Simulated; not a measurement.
## Formation energy and levels of the vacancy V_O (site 2) in ZrO2 (Pca2_1)

Wanted: the transition levels of a vacancy in ZrO2 (Pca2_1), from a cell of 96 host atoms with 1 O taken out.

Main program and level: unnamed code; place-levels on PBEsol runs: charge-transition levels and formation energies with image-charge correction and potential alignment at the atomic sites; PAW set soft_1.

## Step 1: Set-up

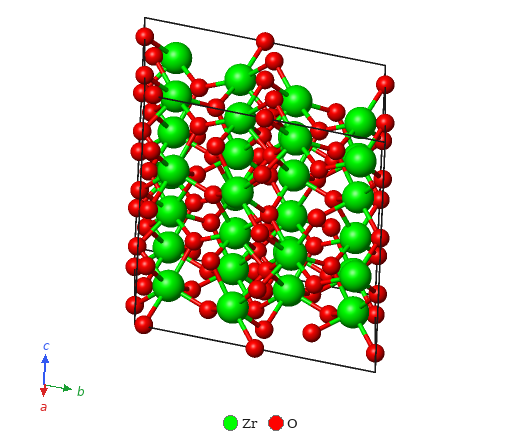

The cell as given, slightly off an axis (zirconium green, oxygen red). Bonds to atoms that aren't drawn are left out. Some periodic images of atoms are drawn too.

The cell holds 95 atoms: 32 Zr and 63 O. Cell: a = 10.514 Å, b = 11.386 Å, c = 10.141 Å, α = 90.0°, β = 90.0°, γ = 62.5°. It derives from ZrO2 (space group Pca2_1). Nearest the centre at fractional (0.269, 0.731, 0.500): Zr4 at 2.13 Å, Zr32 at 2.13 Å, Zr29 at 2.24 Å, Zr1 at 2.25 Å, O41 at 2.53 Å, O33 at 2.54 Å, O9 at 2.54 Å, O90 at 2.66 Å.

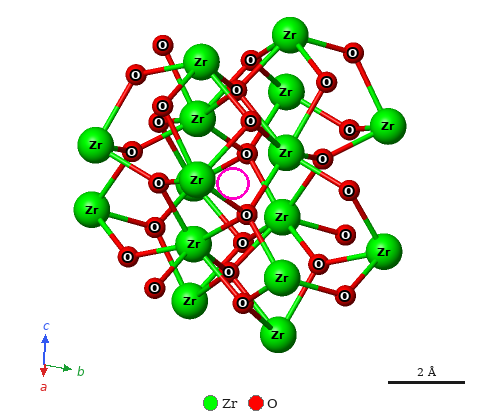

The atoms within 5 Å of the centre. A ring marks the centre wherever it is empty.

The host's dielectric constants go in as inputs: (5.41, 5.73, 5.43) for the electrons alone, (22.67, 29.02, 27.41) with the ions, from a response run on this crystal (DFPT, PBEsol) at that run's own cell.

The cell's shortest repeat is 10.1 Å.

## Step 2: The runs of each charge state

A transition level is the Fermi level at which two charge states cost the same, so each charge needs its own total energy, at its own relaxed structure.

Each atom starts 0.05 Å or so off its site in a random direction. Forces are taken at one point at (¼, ¼, ¼). The cell holds 1 electron more than the neutral one, with a uniform background that keeps it neutral on the whole. The electron count is odd, so at least one spin is unpaired; this run locks the moment at 1 μB.

The sampling was tested on the host first: at the k-points planned (1x1x1 shifted 0.25 0.25 0.25) its energy lies 0.000 eV an atom from the dense-mesh value, under the bound of 0.02 eV set for this test; that bounds the host's error, not the defect's.

One state's input; the others differ in charge, spin, start and seed, and in occupations where the table says so.

Input file qm1_M1.relax/input.yaml:

```yaml
crystal:
  lattice:
    - [5.25687232, 0.0, 0.0]
    - [5.25687232, 10.1001496, 0.0]
    - [0.0, 0.0, 5.07055471]
  atoms:
    - { symbol: Zr, position: [0.16486166, 0.86641349, 0.74732522] }
    - { symbol: Zr, position: [0.66486166, 0.36641349, 0.74732522] }
    - { symbol: Zr, position: [0.39768863, 0.13358651, 0.74732522] }
    - { symbol: Zr, position: [0.89768863, 0.63358651, 0.74732522] }
    - { symbol: Zr, position: [0.33513834, 0.63358651, 0.24732522] }
    - { symbol: Zr, position: [0.83513834, 0.13358651, 0.24732522] }
    - { symbol: Zr, position: [0.10231137, 0.36641349, 0.24732522] }
    - { symbol: Zr, position: [0.60231137, 0.86641349, 0.24732522] }
    - { symbol: O, position: [0.500915, 0.73094175, 0.50007719] }
    - { symbol: O, position: [1.000915, 0.23094175, 0.50007719] }
    - { symbol: O, position: [0.40211746, 0.96502243, 0.60859858] }
    - { symbol: O, position: [0.90211746, 0.46502243, 0.60859858] }
    - { symbol: O, position: [0.33216231, 0.53497757, 0.60859858] }
    - { symbol: O, position: [0.83216231, 0.03497757, 0.60859858] }
    - { symbol: O, position: [0.4627985, 0.26905825, 0.50007719] }
    - { symbol: O, position: [0.9627985, 0.76905825, 0.50007719] }
    - { symbol: O, position: [0.16783769, 0.96502243, 0.10859858] }
    - { symbol: O, position: [0.66783769, 0.46502243, 0.10859858] }
    - { symbol: O, position: [-0.000915, 0.76905825, 7.719e-05] }
    - { symbol: O, position: [0.499085, 0.26905825, 7.719e-05] }
    - { symbol: O, position: [0.09788254, 0.53497757, 0.10859858] }
    - { symbol: O, position: [0.59788254, 0.03497757, 0.10859858] }
    - { symbol: O, position: [0.0372015, 0.23094175, 7.719e-05] }
    - { symbol: O, position: [0.5372015, 0.73094175, 7.719e-05] }
  supercell: [2, 1, 2]
  defects: [{ vacancy: 47 }]
total_charge: -1
basis:
  ecutwfc: 420
  xc_grid: 2
hamiltonian:
  xc: pbesol
  pseudopotentials: { kind: paw, paw: { folder: soft_1 }, xc_functional: pbe }
kpoints:
  mp_grid: { grid: [1, 1, 1], shift: [0.25, 0.25, 0.25] }
magnetization:
  spin_polarized: true
  initial_magnetization: 1
  spin_locking: { lock_magnetization: hard }
scf:
  occupations: { method: fixed }
  max_iter: 60
output:
  forces: true
  charged_corrections:
    epsilon: [5.41, 5.73, 5.43]
    static_epsilon: [22.67, 29.02, 27.41]
relax:
  f_tol: 0.02
  max_steps: 80
  random_displacement: { amplitude: 0.05, seed: 4616 }
checkpoint:
  write: "../qm1_M1.relax.run"
  compress: false
  write_wavefunctions: true
  write_every: 100000
```

The run is started by

```
$ dft run input.yaml --threads 8 --pin off --max-ram 15073MiB --backend cpu --events-out ev --progress --plain --runs-dir out
```

Defect states can disperse in a cell of this size, so the energy is taken again at a 2×2×2 shifted mesh, on the relaxed structure.

The run of this state that the levels use, under PBEsol:

Input file qm1_M1.point/input.yaml:

```yaml
crystal:
  checkpoint: "../qm1_M1.relax.run"
  host: checkpoint
total_charge: -1
basis:
  ecutwfc: 420
  xc_grid: 2
hamiltonian:
  xc: pbesol
  pseudopotentials: { kind: paw, paw: { folder: soft_1 }, xc_functional: pbe }
kpoints:
  mp_grid: { grid: [2, 2, 2], shift: [0.5, 0.5, 0.5] }
magnetization:
  spin_polarized: true
  initial_magnetization: 1
  spin_locking: { lock_magnetization: hard }
scf:
  occupations: { method: fermi_dirac, width: 0.01 }
  max_iter: 60
output:
  forces: true
  eigenvalues: true
  charged_corrections:
    epsilon: [5.41, 5.73, 5.43]
    static_epsilon: [22.67, 29.02, 27.41]
    defect_position: [0.268601, 0.730942, 0.500039]
  eigenstates: { localisation: true }
  populations: true
  efg: {}
  band_densities: [{ bands: [v1, v1] }, { bands: [c1, c1] }]
  write_density: true
  write_potential: true
  volumetric_format: npy
checkpoint:
  read: "../qm1_M1.relax.run"
  write: "../qm1_M1.point.run"
  compress: false
  write_wavefunctions: false
  write_every: 100000
```

Relaxations under PBEsol at one point at (¼, ¼, ¼); times on 8 threads of Arm Neoverse V2, shared host:

```
charge  moment (μB)  occupations    outcome  steps  largest displacement against the far atoms (Å)     time
    −1            1        fixed  converged      9                                            0.15  4.4 min
     0            0        fixed  converged      8                                            0.09  1.8 min
    +1            1        fixed  converged      7                                            0.14  3.2 min
    +2            0        fixed  converged      7                                            0.48    100 s
```

Single points under PBEsol at a 2×2×2 shifted mesh; times on 8 threads of Arm Neoverse V2, shared host:

```csv
charge,moment (μB),occupations,outcome,time
−1,1,fermi-dirac,converged,3.8 min
0,0,fermi-dirac,converged,98 s
+1,1,fermi-dirac,converged,3.5 min
+2,0,fermi-dirac,converged,88 s
```

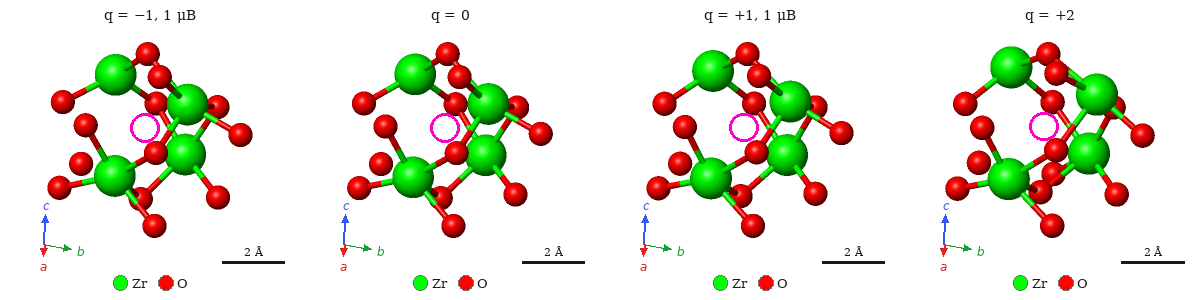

The structures near the centre after relaxation with PBEsol, by charge. A ring marks the centre wherever it is empty. Bonds to atoms that aren't drawn are left out.

Distances (Å) from the ideal centre to the nearest atoms after relaxation with PBEsol:

| charge | moment (μB) | 1. | 2. | 3. | 4. | 5. | 6. |
| --- | --- | --- | --- | --- | --- | --- | --- |
| −1 | 1 | Zr 2.04 | Zr 2.08 | Zr 2.18 | Zr 2.26 | O 2.46 | O 2.49 |
| 0 | 0 | Zr 2.11 | Zr 2.12 | Zr 2.25 | Zr 2.29 | O 2.46 | O 2.47 |
| +1 | 1 | Zr 2.20 | Zr 2.24 | Zr 2.32 | Zr 2.38 | O 2.41 | O 2.44 |
| +2 | 0 | Zr 2.27 | O 2.28 | O 2.35 | Zr 2.36 | O 2.39 | Zr 2.44 |

## Step 3: place-levels, PBEsol

A charged cell interacts with its images and the background, and its potential has another zero than the host's. place-levels removes the first by a point-charge model, screened by the static dielectric constant since the ions have relaxed around the charge, and the second by comparing potentials at atoms far from the defect.

The host is a run of the defect-free crystal in the same cutoffs, grids and k-points, so that basis and sampling errors cancel in part in the differences. Its band edges come from a run of the primitive cell that searches the zone for them. The host is run in a cell of 24 atoms on a matching mesh. Chemical potentials are energies per atom of O (O2 molecule), run with the same functional and cutoff.

Input file levels.point.yaml:

```yaml
host:
  run: host.point.run
  levels_from: { run: edges.point.run }
states: [qm1_M1.point.run, q0.point.run, qp1_M1.point.run, qp2.point.run]
geometry_from:
  qm1_M1.point.run: qm1_M1.relax.run
  q0.point.run: q0.relax.run
  qp1_M1.point.run: qp1_M1.relax.run
  qp2.point.run: qp2.relax.run
  host.point.run: host.relax.run
chemical_potentials:
  O:
    energy: -558.291301
    dataset: <sha256 of the dataset>
epsilon: [5.41, 5.73, 5.43]
static_epsilon: [22.67, 29.02, 27.41]
vertical:
  - { from: qm1_M1.point.run, to: qm1_M1.point_neutral.run }
  - { from: qp1_M1.point.run, to: qp1_M1.point_neutral.run }
  - { from: qp2.point.run, to: qp2.point_neutral.run }
```

The run is started by

```
$ dft place-levels levels.point.yaml -- --threads 8 --pin off --max-ram 15073MiB
```

Numbers of over 12 decimals in the logs are rounded to 6 here.

The log of the run:

```text
[... repeated set-up lines and file paths are left out, and long positions are rounded to six places ...]
(+2/+1) 2.513 eV above the valence edge, 1.350 eV under the conduction edge
(+1/0) 2.602 eV above the valence edge, 1.261 eV under the conduction edge
(0/-1) 3.735 eV above the valence edge, 0.128 eV under the conduction edge
formation energy of charge +2: +0.834 eV with the Fermi level at the valence edge
formation energy of charge +1: +3.346 eV with the Fermi level at the valence edge
formation energy of charge 0: +5.948 eV with the Fermi level at the valence edge
formation energy of charge -1: +9.683 eV with the Fermi level at the valence edge
vertical -1 to 0: no energy, since no alignment is typed
  the change from vertical[0].from (qm1_M1.point.run) to vertical[0].to (qm1_M1.point_neutral.run): by its potential at epsilon [5.41, 5.73, 5.43] it stands at 0.248 0.778 0.466, with an rms radius of about 2.9 Å (1.5 1.8 1.7 Å across the planes of the cell's [...]
vertical +1 to 0: no energy, since no alignment is typed
  the change from vertical[1].from (qp1_M1.point.run) to vertical[1].to (qp1_M1.point_neutral.run): by its potential at epsilon [5.41, 5.73, 5.43] it stands at 0.267 0.755 0.513, with an rms radius of about 2.5 Å (1.4 1.5 1.4 Å across the planes of the cell's [...]
vertical +2 to 0: no energy, since no alignment is typed
  the change from vertical[2].from (qp2.point.run) to vertical[2].to (qp2.point_neutral.run): by its potential at epsilon [5.41, 5.73, 5.43] it stands at 0.299 0.756 0.556, with an rms radius of about 3.9 Å (2.1 2.4 2.3 Å across the planes of the cell's [...]
  edges by pbesol of host.levels_from (edges.point.run), its mesh sampled to repeats of 26.28 Å (the valence edge +0.123 eV and the conduction edge -0.031 eV from those of the host's own run), gap 3.863 eV; the host is sampled to repeats of 22.77 Å
  the defect's cells are sampled to repeats of 22.77 Å, like sampling
  charge +2: -167647.2125 eV with its correction of +0.113 eV, at epsilon [22.67, 29.02, 27.41], aligned at sites: -0.0965 eV, mean over 52 atomic sites at or beyond 5.07 Å from the defect at [0.2686, 0.7309, 0.5000], with -0.002227 for the charge's moments [...]
  charge +1: -167633.5576 eV with its correction of -0.006 eV, at epsilon [22.67, 29.02, 27.41], aligned at sites: -0.0830 eV, mean over 52 atomic sites at or beyond 5.07 Å from the defect at [0.2686, 0.7309, 0.5000], with +0.000000 for the charge's moments [...]
  charge 0: +0.000 eV for its dipole among its images, +0.000 omitted
  charge -1: -167604.9367 eV with its correction of +0.143 eV, at epsilon [22.67, 29.02, 27.41], aligned at sites: -0.0668 eV, mean over 52 atomic sites at or beyond 5.07 Å from the defect at [0.2686, 0.7309, 0.5000], with +0.000000 for the charge's moments [...]
  of states[3] (qp2.point.run): it parts from the run at its places by a charge that spreads by about 2.4 Å along one vector (1.7 Å or more is wide), by its potential at epsilon [5.41, 5.73, 5.43], taken for that of held ions (one typed too small widens it), [...]
  of states[2] (qp1_M1.point.run): its displacements don't fall off away from the defect: farther atoms stand 0.014 Å off the host's places. [...]
  of states[0] (qm1_M1.point.run): it parts from the run at its places by a charge that spreads by about 1.8 Å along one vector (1.7 Å or more is wide), by its potential at epsilon [5.41, 5.73, 5.43], taken for that of held ions (one typed too small widens [...]
  of vertical[0].from (qm1_M1.point.run): its displacements don't fall off away from the defect: farther atoms stand 0.016 Å off the host's places. [...]
  of vertical[0].to (qm1_M1.point_neutral.run): its displacements don't fall off away from the defect: farther atoms stand 0.016 Å off the host's places. [...]
  of vertical[1].from (qp1_M1.point.run): its displacements don't fall off away from the defect: farther atoms stand 0.014 Å off the host's places. [...]
  of vertical[1].to (qp1_M1.point_neutral.run): its displacements don't fall off away from the defect: farther atoms stand 0.014 Å off the host's places. [...]
  of vertical[2].from (qp2.point.run): its displacements don't fall off away from the defect: farther atoms stand 0.037 Å off the host's places. [...]
  vertical[2].to (qp2.point_neutral.run): levels filled in part (TS 0.002 eV): its energy is of no whole electron's
  of vertical[2].to (qp2.point_neutral.run): its displacements don't fall off away from the defect: farther atoms stand 0.037 Å off the host's places. [...]
```

The job ended after 0.48 s (8 threads of Arm Neoverse V2, shared host).

Levels between the charges placed, in eV above the valence top:

```
        gap (eV)  (+2/+1)  (+1/0)  (0/−1)
PBEsol      3.86     2.51    2.60    3.73
```

Corrections by state:

| charge | moment (μB) | image terms and alignment (eV) | band filling (eV) | ε used | over the lowest of its charge, as the program ranks them, band filling apart (eV) |
| --- | --- | --- | --- | --- | --- |
| +2 | 0.0 | 0.113 | - | principal values (22.67, 27.41, 29.02) | 0.000 |
| +1 | 1.0 | -0.006 | - | principal values (22.67, 27.41, 29.02) | 0.000 |
| 0 | 0.0 | 0.000 | - | - | 0.000 |
| −1 | 1.0 | 0.143 | - | principal values (22.67, 27.41, 29.02) | 0.000 |

The charged structures listed were also run neutral, and place-levels reads from each pair, by the potential or the spins, how wide the charge is by which they differ; that can be the carrier of either run.

| charge | rms radius (Å) | spread where it is widest against the cell (Å) | wide from (Å) | reading |
| --- | --- | --- | --- | --- |
| +2 | 3.9 | 2.41 | 1.75 | wide |
| +1 | 2.5 | 1.53 | 1.75 | narrow |
| −1 | 2.9 | 1.79 | 1.75 | wide |

The neutral runs of these pairs need not share the spin of the lowest neutral state, and very wide values only mean spread over the cell.

From the program's caveats on the states, each cut to its opening words:

- charge +2: it parts from the run at its places by a charge that spreads by about 2.4 Å along one vector (1.7 Å or more is wide), by its potential at epsilon [5.41, 5.73, [...]
- charge +2: the far atoms show a dipole or second moment of the defect's charge, for which the correction takes or leaves out 0.063 eV: further moments aren't read, and [...]
- charge +2: its displacements don't fall off away from the defect: farther atoms stand 0.037 Å off the host's places
- charge +1 (1 μB): its displacements don't fall off away from the defect: farther atoms stand 0.014 Å off the host's places
- charge −1 (1 μB): it parts from the run at its places by a charge that spreads by about 1.8 Å along one vector (1.7 Å or more is wide), by its potential at epsilon [5.41, 5.73, [...]
- charge −1 (1 μB): its displacements don't fall off away from the defect: farther atoms stand 0.016 Å off the host's places

The host's formation energy from the elements is -3.504 eV per atom; it sets how far the chemical potentials can move.

Limit set by the element alone; other compounds of these elements are not counted. Chemical potentials from the elements' reference states: O 0.00 eV, Zr -10.51 eV. Formation energies (O-rich), with the Fermi level at the valence top and at the conduction bottom (gap 3.86 eV):

| charge | at valence top (eV) | at conduction bottom (eV) | correction included (eV) |
| --- | --- | --- | --- |
| +2 | 0.83 | 8.56 | 0.11 |
| +1 | 3.35 | 7.21 | -0.01 |
| 0 | 5.95 | 5.95 | 0.00 |
| −1 | 9.68 | 5.82 | 0.14 |

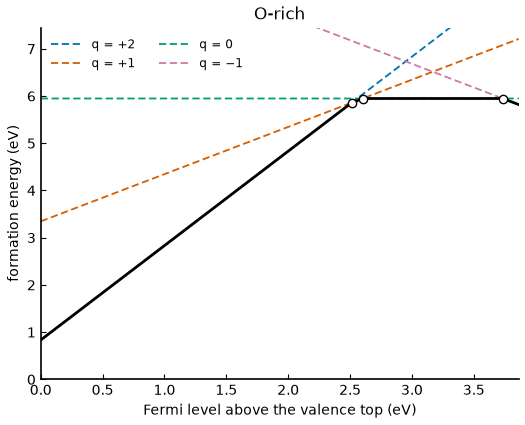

Formation energy against Fermi level; the thick line follows the lowest charge state and circles mark the transition levels.

Limit set by the element alone; other compounds of these elements are not counted. Chemical potentials from the elements' reference states: Zr 0.00 eV, O -5.26 eV. Formation energy by charge state (Zr-rich; gap 3.86 eV):

| charge | at valence top (eV) | at conduction bottom (eV) | correction included (eV) |
| --- | --- | --- | --- |
| +2 | -4.42 | 3.30 | 0.11 |
| +1 | -1.91 | 1.95 | -0.01 |
| 0 | 0.69 | 0.69 | 0.00 |
| −1 | 4.43 | 0.56 | 0.14 |

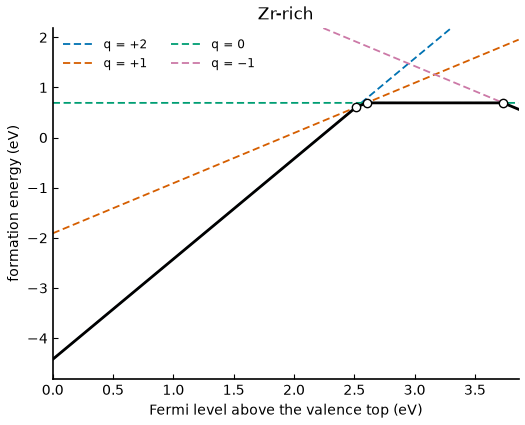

Formation energy against Fermi level; the thick line follows the lowest charge state and circles mark the transition levels.

Charge transition levels, in eV, zero at the valence-band top of the host:

```csv
,conduction bottom,valence top
V_O2,3.86,0.00
```

```csv
,level,energy (eV)
V_O2,(+2/+1),2.51
V_O2,(+1/0),2.60
V_O2,(0/−1),3.73
```

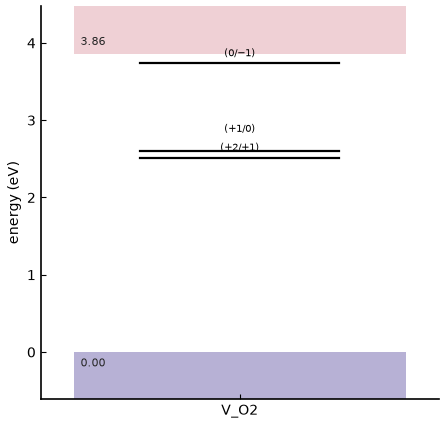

Charge transition levels. Shaded: valence and conduction bands.

## Step 4: The same at the relaxations' own k-points

The relaxations' own energies give the levels at their sampling, for comparison.

Input file levels.relax_mesh.yaml:

```yaml
host:
  run: host.relax.run
  levels_from: { run: edges.relax.run }
states: [qm1_M1.relax.run, q0.relax.run, qp1_M1.relax.run, qp2.relax.run]
chemical_potentials:
  O:
    energy: -558.291301
    dataset: <sha256 of the dataset>
```

The run is started by

```
$ dft place-levels levels.relax_mesh.yaml -- --threads 8 --pin off --max-ram 15073MiB
```

The log of the run:

```text
(+2/+1) 2.518 eV above the valence edge, 1.345 eV under the conduction edge
(+1/0) 2.601 eV above the valence edge, 1.261 eV under the conduction edge
(0/-1) 3.735 eV above the valence edge, 0.128 eV under the conduction edge
formation energy of charge +2: +0.828 eV with the Fermi level at the valence edge
formation energy of charge +1: +3.346 eV with the Fermi level at the valence edge
formation energy of charge 0: +5.948 eV with the Fermi level at the valence edge
formation energy of charge -1: +9.682 eV with the Fermi level at the valence edge
  edges by pbesol of host.levels_from (edges.relax.run), its mesh sampled to repeats of 26.28 Å (the valence edge +0.122 eV and the conduction edge -0.041 eV from those of the host's own run), gap 3.863 eV; the host is sampled to repeats of 11.39 Å
[... the lines on each state left out ...]
```

It took 0.16 s on 8 threads.

Levels between neighbouring charges, in eV above the valence top:

```csv
,gap (eV),(+2/+1),(+1/0),(0/−1)
"one point at (¼, ¼, ¼)",3.86,2.52,2.60,3.73
a 2×2×2 shifted mesh,3.86,2.51,2.60,3.73
```

Going from one point at (¼, ¼, ¼) to a 2×2×2 shifted mesh moves the levels that carry no band-filling term by up to 0.01 eV and formation energies against the elements by up to 0.01 eV.

## Step 5: Outcome

| Property | Result |
| --- | --- |
| gap of the host | 3.86 eV (PBEsol) |
| level (plus 2/plus 1) | 2.51 eV above the valence top |
| level (plus 1/0) | 2.60 eV above the valence top |
| level (0/minus 1) | 3.73 eV above the valence top |
| lowest of the charges placed, just above the valence top (0.02 eV) | +2 |
| lowest of the charges placed, just below the conduction bottom (0.02 eV) | −1 |
| lowest formation energy at mid-gap of the charges run, O-rich | 4.70 eV |
| lowest formation energy at mid-gap of the charges run, Zr-rich | -0.56 eV |

**Reading.** Of the charges placed (−1, 0, +1 and +2), the lowest changes at 2.51 eV (+2/+1), 2.60 eV (+1/0) and 3.73 eV (0/−1) above the valence top, in a gap of 3.86 eV. (0/−1) lies nearer to a band edge than the share of the finite-size correction in it (0.14 eV), and that correction holds for a localised charge alone. (0/−1) lies 0.13 eV from a band edge, less than the doubt on such levels. Charges above +2 and below −1 were not placed, so these runs say nothing of levels that involve them. States placed: +2 at 0 μB; +1 at 1 μB; 0 at 0 μB; −1 at 1 μB. Other spin states or structures, where not listed, weren't placed. Going from one point at (¼, ¼, ¼) to a 2×2×2 shifted mesh moves the levels that carry no band-filling term by up to 0.01 eV and formation energies against the elements by up to 0.01 eV. Keep in mind: PBEsol makes the gap too small and tends to spread out bound carriers; where a gas molecule sets a chemical potential or the host's formation energy, its binding is uncorrected.

[Logs are printed without paths, hosts, clocks, repeated set-up lines and the standing remarks that a program may print on its own settings, such as how far it seeks lower states.]

[Hosts, paths, dates, database ids (printed as entryN), source tags and the programs' standing remarks are cut or masked in the printed files.]

[Where a table of states has a column of steps, it counts the stored structures, which are thinned; the runs took as many ionic steps or more.]

[A defect's name tells the site on which it was built; relaxed atoms can leave that site.]

[For some hosts the program warned that the k-mesh of the response run may be too coarse for force constants and the static dielectric constant; such warnings are not shown here.]
